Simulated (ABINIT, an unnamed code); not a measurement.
## Converging GW for F (C2/c) in ABINIT

Aim: raise bands and screening cutoff together for F (C2/c) and follow gap and time.

Calculated with ABINIT 10.8.3; LDA and many-body steps on it, plane waves.

**1. Starting point**

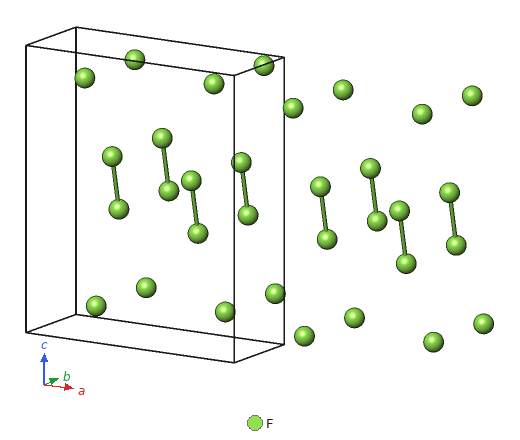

The cell as given, slightly off an axis (fluorine green). 2×2×1 cells are drawn. This picture shows the conventional cell, with its axes. Bonds to atoms that aren't drawn are left out.

The cell and positions are those that the Materials Project relaxed with its own functionals (PBE, PBE+U or r2SCAN), kept fixed.

**2. Empty states on the mesh, 4×4×2 mesh, 108 bands**

This step: ABINIT 10.8.3; DFT, LDA, plane waves, norm-conserving pseudopotentials.

The sums over transitions need many empty states on a uniform mesh; this step solves for them.

Input file run.abi:

```
acell 3*1.0 Angstrom
rprim 
  2.556322424600 -1.584027248600 -0.000000000000
  2.556322424600 1.584027248600 -0.000000000000
  -0.562110604000 -0.000000000000 6.597708898900
ntypat 1
znucl 9
natom 4
typat 1 1 1 1
xred 
  0.595832880000 0.915335970000 0.597955500000
  0.084664030000 0.404167120000 0.902044500000
  0.404167120000 0.084664030000 0.402044500000
  0.915335970000 0.595832880000 0.097955500000
pp_dirpath "pseudos"
pseudos "F.upf"
ecut 36
ngkpt 4 4 2
nshiftk 1
shiftk 0 0 0
kptopt 1
chksymbreak 0
irdden 1
istwfk *1
nband 108
prtvol 0
optdriver 6
gwr_task "HDIAGO"
paral_kgb 0
occopt 1
indata_prefix "in"
outdata_prefix "out"
tmpdata_prefix "tmp"
```

Command:

```console
$ OMP_NUM_THREADS=1 mpirun -n 4 abinit run.abi > log
```

The program printed:

```text
.Version 10.8.3 of ABINIT. v10.8.2 released Aug 2026.

 Symmetries : space group C2/c (# 15); Bravais mC (1-face-center monocl.)
[... echo of the input left out ...]
== DATASET  1 ==================================================================
-   mpi_nproc: 4, omp_nthreads: 1 (-1 if OMP is not activated)

--- !DatasetInfo
iteration_state: {dtset: 1, }
dimensions: {natom: 4, nkpt: 14, mband: 108, nsppol: 1, nspinor: 1, nspden: 1, mpw: 3742, }
cutoff_energies: {ecut:  36.0, pawecutdg:  -1.0, }
[...]
Direct band gap semiconductor
 Fundamental gap:     2.348 (eV)
   VBM:    -4.080 (eV) at k: [ 0.0000E+00,  0.0000E+00,  0.0000E+00]
   CBM:    -1.732 (eV) at k: [ 0.0000E+00,  0.0000E+00,  0.0000E+00]
 Direct gap:         2.348 (eV) at k: [ 0.0000E+00,  0.0000E+00,  0.0000E+00]

== END DATASET(S) ==============================================================
================================================================================

 -outvars: echo values of variables after computation  --------
           etotal      0.0000000000E+00
            nband         108
             nkpt          14
          spgroup          15
 [... the other variables as echoed above ...]

 Calculation completed.
```

The job ended after 3.4 min (4 MPI ranks of Arm Neoverse N1, shared host; peak memory 3.2 GiB; 14 min of CPU time).

Numbers from this step:

* gap: 2.348 eV
* k of the valence top: 0, 0, 0
* k of the conduction bottom: 0, 0, 0
* least direct gap: 2.348 eV
* k points computed: 14
* lowest point of the top converged band, above the valence top: 77.6368 eV

On this mesh the gap is 2.348 eV.

The density comes from a self-consistent run that is not shown.

**3. Screening, 4×4×2 mesh, 24 bands, screening to 62.6 eV**

The RPA dielectric matrix is built and inverted for each q.

This step: RPA screening on LDA, plane waves, norm-conserving pseudopotentials.

run.abi: that of step 2 with these lines changed.

```diff
@@ -22,10 +22,11 @@
 chksymbreak 0
-irdden 1
 istwfk *1
-nband 108
-prtvol 0
-optdriver 6
-gwr_task "HDIAGO"
-paral_kgb 0
 occopt 1
+irdwfk 1
+optdriver 3
+nband 24
+ecuteps 2.3
+inclvkb 2
+awtr 1
+symchi 1
 indata_prefix "in"
```

The program printed:

```text
.Version 10.8.3 of ABINIT. v10.8.2 released Aug 2026.

 Symmetries : space group C2/c (# 15); Bravais mC (1-face-center monocl.)
[... echo of the input left out ...]
== DATASET  1 ==================================================================
-   mpi_nproc: 4, omp_nthreads: 1 (-1 if OMP is not activated)

--- !DatasetInfo
iteration_state: {dtset: 1, }
dimensions: {natom: 4, nkpt: 14, mband: 24, nsppol: 1, nspinor: 1, nspden: 1, mpw: 3742, }
cutoff_energies: {ecut:  36.0, pawecutdg:  -1.0, }
electrons: {nelect:   2.80000000E+01, charge:   0.00000000E+00, occopt:   1.00000000E+00, tsmear:   1.00000000E-02, }

 SCREENING: Calculation of the susceptibility and dielectric matrices

 Based on a program developped by R.W. Godby, V. Olevano, G. Onida, and L. Reining.
 Incorporated in ABINIT by V. Olevano, G.-M. Rignanese, and M. Torrent.
.Using double precision arithmetic ; gwpc =  8

[... cell and pseudopotentials left out ...]
--------------------------------------------------------------------------------

 ==== K-mesh for the wavefunctions ====
 Number of points in the irreducible wedge :    14
[... list of points left out ...]
 Together with  4 symmetry operations and time-reversal symmetry
 yields    32 points in the full Brillouin Zone.

 ==== Q-mesh for the screening function ====
 Number of points in the irreducible wedge :    14
[... list of points left out ...]
 Together with  4 symmetry operations and time-reversal symmetry
 yields    32 points in the full Brillouin Zone.

 setmesh: FFT mesh size selected  =    24x   24x   48
          total number of points  =        27648

 vcoul_init : cutoff-mode = AUXILIARY_FUNCTION
 q-points for optical limit:   1
     1)      0.000010    0.000020    0.000030

- screening: taking advantage of time-reversal symmetry
- Maximum band index for partially occupied states nbvw = 14
- Remaining bands to be divided among processors   nbcw = 10
- Number of bands treated by each node ~2

 Number of electrons calculated from density =   28.0000; Expected =   28.0000
 average of density, n =  0.077653
 r_s =    1.4541
 omega_plasma =   26.8804 [eV]

 calculating chi0 at frequencies [eV] :
  1    0.000000E+00    0.000000E+00
  2    0.000000E+00    2.688039E+01

--------------------------------------------------------------------------------
  q-point number  1        q = ( 0.000000, 0.000000, 0.000000) [r.l.u.]
--------------------------------------------------------------------------------
[... chi0 elements left out ...]
 For q-point:  0.000010 0.000020 0.000030
  dielectric constant =   1.9421
  dielectric constant without local fields =   2.1757

  Average fulfillment of the sum rule on Im[epsilon] for q-point    1 :     16.88  [%]
[... wings left out ...]
  q-point number  2        q = ( 0.250000, 0.000000, 0.000000) [r.l.u.]
--------------------------------------------------------------------------------
[... chi0 elements left out ...]
  Average fulfillment of the sum rule on Im[epsilon] for q-point    2 :     15.95  [%]

 [... 12 further q-points ...]
```

Elapsed: 13 s, on 4 MPI ranks; peak memory 0.75 GiB; 52 s of CPU time.

Numbers from this step:

```
ε∞ with local fields, on this mesh, along the program's q direction : 1.942
the same without local fields                                       : 2.176
plasma frequency                                                    : 26.88 eV
plane waves in the screening matrix                                 : 53
```

Local fields lower ε∞ by 11 %. On a Γ-centred mesh this coarse the value itself is usually too large, while a short band sum pulls it down.

**4. 24 bands, 62.6 eV**

The self-energy is evaluated for the states that the input lists, and the levels follow from it, in one-shot runs by the linearised quasiparticle equation.

This step: G0W0 on LDA, plane waves, norm-conserving pseudopotentials.

run.abi: that of step 3 with these lines changed.

```diff
@@ -25,8 +25,15 @@
 irdwfk 1
-optdriver 3
+optdriver 4
 nband 24
+gwcalctyp 0
+ecutsigx 36
+symsigma 1
+nkptgw 1
+kptgw 
+  0.0000000000 0.0000000000 0.0000000000
+bdgw 
+  13 16
 ecuteps 2.3
-inclvkb 2
-awtr 1
-symchi 1
+irdscr 1
+ppmodel 1
 indata_prefix "in"
```

The program printed:

```text
.Version 10.8.3 of ABINIT. v10.8.2 released Aug 2026.

 Symmetries : space group C2/c (# 15); Bravais mC (1-face-center monocl.)
[... echo of the input left out ...]
== DATASET  1 ==================================================================
-   mpi_nproc: 4, omp_nthreads: 1 (-1 if OMP is not activated)

--- !DatasetInfo
iteration_state: {dtset: 1, }
dimensions: {natom: 4, nkpt: 14, mband: 24, nsppol: 1, nspinor: 1, nspden: 1, mpw: 3742, }
cutoff_energies: {ecut:  36.0, pawecutdg:  -1.0, }
electrons: {nelect:   2.80000000E+01, charge:   0.00000000E+00, occopt:   1.00000000E+00, tsmear:   1.00000000E-02, }

 SIGMA: Calculation of the GW corrections

 Based on a program developped by R.W. Godby, V. Olevano, G. Onida, and L. Reining.
 Incorporated in ABINIT by V. Olevano, G.-M. Rignanese, and M. Torrent.
.Using double precision arithmetic ; gwpc =  8

[... cell and pseudopotentials left out ...]
--------------------------------------------------------------------------------

 ==== K-mesh for the wavefunctions ====
 Number of points in the irreducible wedge :    14
[... list of points left out ...]
 Together with  4 symmetry operations and time-reversal symmetry
 yields    32 points in the full Brillouin Zone.

 ==== Q-mesh for screening function ====
 Number of points in the irreducible wedge :    14
[... list of points left out ...]
 Together with  4 symmetry operations and time-reversal symmetry
 yields    32 points in the full Brillouin Zone.

 vcoul_init : cutoff-mode = AUXILIARY_FUNCTION
 q-points for optical limit:   1
     1)      0.000010    0.000020    0.000030
 setmesh: FFT mesh size selected  =    32x   32x   72
          total number of points  =        73728

 Number of electrons calculated from density =   28.0000; Expected =   28.0000
 average of density, n =  0.077653
 r_s =    1.4541
 omega_plasma =   26.8804 [eV]

 === KS Band Gaps ===
  >>>> For spin  1
   Minimum direct gap =   2.3481 [eV], located at k-point      :   0.0000  0.0000  0.0000
   Fundamental gap    =   2.3481 [eV], Top of valence bands at :   0.0000  0.0000  0.0000
                                       Bottom of conduction at :   0.0000  0.0000  0.0000
 SIGMA fundamental parameters:
 PLASMON POLE MODEL  1
 number of plane-waves for SigmaX                 3701
 number of plane-waves for SigmaC and W             53
 number of plane-waves for wavefunctions          3701
 number of bands                                    24
 number of independent spin polarizations            1
 number of spinorial components                      1
 number of k-points in IBZ                          14
 number of q-points in IBZ                          14
 number of symmetry operations                       4
 number of k-points in BZ                           32
 number of q-points in BZ                           32
 number of frequencies for dSigma/dE                 9
 frequency step for dSigma/dE [eV]                0.25
 number of omega for Sigma on real axis              0
 max omega for Sigma on real axis  [eV]           0.00
 zcut for avoiding poles [eV]                     0.10

 EPSILON^-1 parameters (SCR file):
 dimension of the eps^-1 matrix on file             53
 dimension of the eps^-1 matrix used                53
 number of plane-waves for wavefunctions          3701
 number of bands                                    24
 number of q-points in IBZ                          14
 number of frequencies                               2
 number of real frequencies                          1
 number of imag frequencies                          1

 matrix elements of self-energy operator (all in [eV])

 Perturbative Calculation

--- !SelfEnergy_ee
iteration_state: {dtset: 1, }
kpoint     : [   0.000,    0.000,    0.000, ]
spin       : 1
KS_gap     :    2.348
QP_gap     :    9.105
Delta_QP_KS:    6.757
data: !SigmaeeData |
     Band     E0 <VxcDFT>   SigX SigC(E0)      Z dSigC/dE  Sig(E)    E-E0       E
       13  -4.139 -23.575 -32.236   4.988   0.785  -0.273 -26.460  -2.885  -7.024
       14  -4.080 -23.618 -32.282   4.982   0.785  -0.275 -26.507  -2.889  -6.969
       15  -1.732 -22.265 -15.379  -2.076   0.804  -0.244 -18.397   3.868   2.136
       16  -0.609 -24.172 -16.310  -2.449   0.784  -0.275 -19.926   4.245   3.636

== END DATASET(S) ==============================================================
================================================================================

 -outvars: echo values of variables after computation  --------
           etotal      0.0000000000E+00
            nband          24
             nkpt          14
          spgroup          15
 [... the other variables as echoed above ...]

 Calculation completed.
```

Elapsed: 3.1 s, on 4 MPI ranks; peak memory 0.24 GiB.

This step gave:

```yaml
g0w0_gap_on_the_points_computed: 9.105 eV
starting_gap_on_the_mesh: 2.348 eV
k_of_the_valence_top: 0, 0, 0
k_of_the_conduction_bottom: 0, 0, 0
z_at_the_valence_top: 0.785
z_at_the_conduction_bottom: 0.804
least_direct_g0w0_gap_on_the_computed_points: 9.105 eV
```

The gap on the mesh goes from 2.35 eV to 9.11 eV, a correction of +6.76 eV.

**5. Screening, 4×4×2 mesh, 49 bands, screening to 114.3 eV**

This step: RPA screening on LDA, plane waves, norm-conserving pseudopotentials.

run.abi: that of step 4 with these lines changed.

```diff
@@ -25,15 +25,8 @@
 irdwfk 1
-optdriver 4
-nband 24
-gwcalctyp 0
-ecutsigx 36
-symsigma 1
-nkptgw 1
-kptgw 
-  0.0000000000 0.0000000000 0.0000000000
-bdgw 
-  13 16
-ecuteps 2.3
-irdscr 1
-ppmodel 1
+optdriver 3
+nband 49
+ecuteps 4.2
+inclvkb 2
+awtr 1
+symchi 1
 indata_prefix "in"
```

The program printed:

```text
.Version 10.8.3 of ABINIT. v10.8.2 released Aug 2026.

 Symmetries : space group C2/c (# 15); Bravais mC (1-face-center monocl.)
[... echo of the input left out ...]
== DATASET  1 ==================================================================
-   mpi_nproc: 4, omp_nthreads: 1 (-1 if OMP is not activated)

--- !DatasetInfo
iteration_state: {dtset: 1, }
dimensions: {natom: 4, nkpt: 14, mband: 49, nsppol: 1, nspinor: 1, nspden: 1, mpw: 3742, }
cutoff_energies: {ecut:  36.0, pawecutdg:  -1.0, }
electrons: {nelect:   2.80000000E+01, charge:   0.00000000E+00, occopt:   1.00000000E+00, tsmear:   1.00000000E-02, }

 SCREENING: Calculation of the susceptibility and dielectric matrices

 Based on a program developped by R.W. Godby, V. Olevano, G. Onida, and L. Reining.
 Incorporated in ABINIT by V. Olevano, G.-M. Rignanese, and M. Torrent.
.Using double precision arithmetic ; gwpc =  8

[... cell and pseudopotentials left out ...]
--------------------------------------------------------------------------------

 ==== K-mesh for the wavefunctions ====
 Number of points in the irreducible wedge :    14
[... list of points left out ...]
 Together with  4 symmetry operations and time-reversal symmetry
 yields    32 points in the full Brillouin Zone.

 ==== Q-mesh for the screening function ====
 Number of points in the irreducible wedge :    14
[... list of points left out ...]
 Together with  4 symmetry operations and time-reversal symmetry
 yields    32 points in the full Brillouin Zone.

 setmesh: FFT mesh size selected  =    24x   24x   48
          total number of points  =        27648

 vcoul_init : cutoff-mode = AUXILIARY_FUNCTION
 q-points for optical limit:   1
     1)      0.000010    0.000020    0.000030

- screening: taking advantage of time-reversal symmetry
- Maximum band index for partially occupied states nbvw = 14
- Remaining bands to be divided among processors   nbcw = 35
- Number of bands treated by each node ~8

 Number of electrons calculated from density =   28.0000; Expected =   28.0000
 average of density, n =  0.077653
 r_s =    1.4541
 omega_plasma =   26.8804 [eV]

 calculating chi0 at frequencies [eV] :
  1    0.000000E+00    0.000000E+00
  2    0.000000E+00    2.688039E+01

--------------------------------------------------------------------------------
  q-point number  1        q = ( 0.000000, 0.000000, 0.000000) [r.l.u.]
--------------------------------------------------------------------------------
[... chi0 elements left out ...]
 For q-point:  0.000010 0.000020 0.000030
  dielectric constant =   2.0594
  dielectric constant without local fields =   2.3471

  Average fulfillment of the sum rule on Im[epsilon] for q-point    1 :     36.56  [%]
[... wings left out ...]
  q-point number  2        q = ( 0.250000, 0.000000, 0.000000) [r.l.u.]
--------------------------------------------------------------------------------
[... chi0 elements left out ...]
  Average fulfillment of the sum rule on Im[epsilon] for q-point    2 :     40.13  [%]

 [... 12 further q-points ...]
```

Run time: 38 s. Hardware: 4 MPI ranks; peak memory 0.92 GiB; 2.5 min of CPU time.

Numbers from this step:

* ε∞ with local fields, on this mesh, along the program's q direction: 2.059
* the same without local fields: 2.347
* plasma frequency: 26.88 eV
* plane waves in the screening matrix: 155

(Continued in part 2 of 2.)

[Paths, hosts, dates, memory and timing lines, banners, echoed tables and standing remarks are left out of the program output.]

[Logs are printed without paths, hosts, clocks, repeated set-up lines and the standing remarks that a program may print on its own settings, such as how far it seeks lower states.]

[Runs of the session that timed out or met a known fault of the program may be left out.]

[Hosts, paths, dates, database ids (printed as entryN), source tags and the programs' standing remarks are cut or masked in the printed files.]

[G0W0 gaps are taken among the corrected bands and points alone; a level outside them can change the order at an edge.]

[Where the unnamed code stands beside ABINIT at settings called matched, ABINIT's density can come from a denser mesh and the files from another edition; pairs whose starting gaps differed by over 0.03 eV were left out, so agreement reads better than it is.]
